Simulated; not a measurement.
# ZrO2: what the fields show

Input file:

```
crystal:
  lattice:
    - [-2.1112312874, 2.1112312874, 4.9037569112]
    - [2.1112312874, -2.1112312874, 4.9037569112]
    - [2.1112312874, 2.1112312874, -4.9037569112]
  atoms:
    - { symbol: Zr, position: [0.0, 0.0, 0.0] }
    - { symbol: Zr, position: [0.75, 0.25, 0.5] }
    - { symbol: O, position: [0.7848863187, 0.7848863187, 0.0] }
    - { symbol: O, position: [0.2151136813, 0.2151136813, 0.0] }
    - { symbol: O, position: [0.9651136813, 0.4651136813, 0.5] }
    - { symbol: O, position: [0.5348863187, 0.0348863187, 0.5] }
basis:
  ecutwfc: 520.0
kpoints:
  mp_grid: { grid: [8, 8, 8] }
hamiltonian:
  xc: pbe
scf:
  occupations: { method: gaussian, width: 0.05 }
output:
  forces: true
  stress: true
  eigenvalues: true
  write_density: true
  write_potential: true
  elf: true
  volumetric_format: npy
```

Run with:

```sh
dft run input.yaml --threads 2 --pin off --max-ram 4096MiB --backend cpu --events-out ev --progress --plain --runs-dir out
```

Below, planes, directions and counts refer to the conventional cell (a = 4.22 Å, b = 4.22 Å, c = 9.81 Å, α = 90.00°, β = 90.00°, γ = 90.00°).

Space group I4₁/amd; a structure from a database of computed crystals, not necessarily the ambient phase; changed on purpose from its base cell (shift of O3 along [0 0 1], its symmetry partners moved alike: -0.150 A in the relaxed cell; c/a of the conventional cell at fixed volume 2.3227); not relaxed (largest force 0.3 eV/Å); computed pressure about −4 GPa in this cell.

All numbers below come from DFT PBE, scalar-relativistic, plane waves, PAW.

The density is the valence pseudo-density of a PAW calculation; it isn't the true density close to the nuclei.

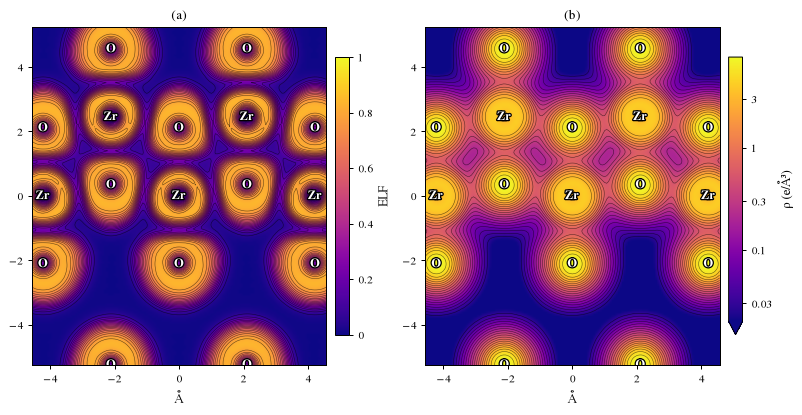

Figure 1. (a) ELF; (b) valence pseudo-density on the (100) plane of the conventional cell.

> Read the bonding off the picture.

- Atoms in the plane: Zr and O.
- Zr–O (2.11 Å): the density is about 0.67 e/Å³ at the midpoint; the ELF peaks at about 0.80 in the valence shell of O, 0.6 Å from its nucleus, and drops to about 0.20 between the two atoms; no shared electron pair shows on this line.
- Between the atoms the lowest density in this plane is 0.01 e/Å³.
- The features right at Zr lie inside the PAW spheres, where the map follows smoothed inner orbitals and isn't to be read closely.

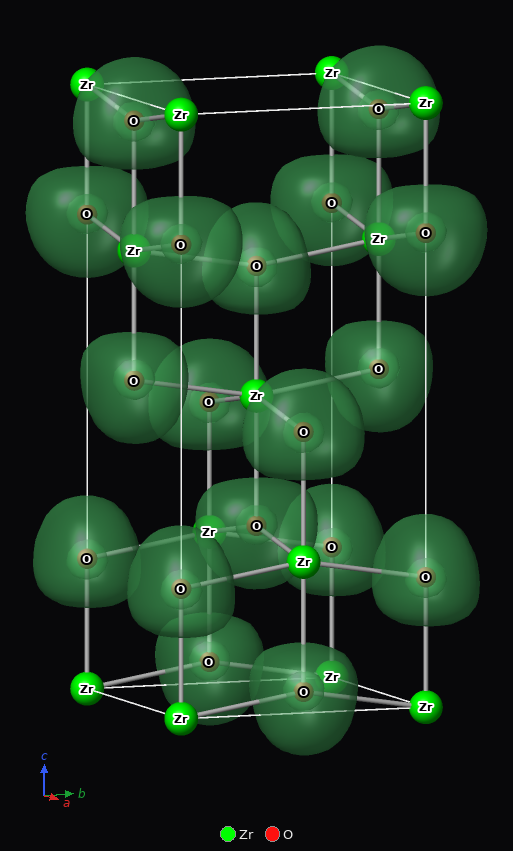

Figure 2. Isosurface of the electron localisation function at 0.65 (green), seen slightly off an axis. Core shells and regions of very low density are left out. Sticks mark near contacts.

> Where are the electrons localised?

The surface consists of eight regions wrapped around O (the valence shell of each), counted in one cell of 12 atoms. Any copies at cell faces, edges or corners count once.

> Does the calculation make it a metal, or give it a gap?

It is gapped, with a Kohn–Sham gap of 3.2 eV on the k-point mesh, an upper bound to the gap of this method.

The PBE single point behind this (6 atoms in its input) needed 27 s of wall time on 2 threads of Intel Xeon at 2.5 GHz (Skylake/Cascade Lake), with a peak memory of 0.54 GiB. The host was shared, so the time is rough. The program was a development build.
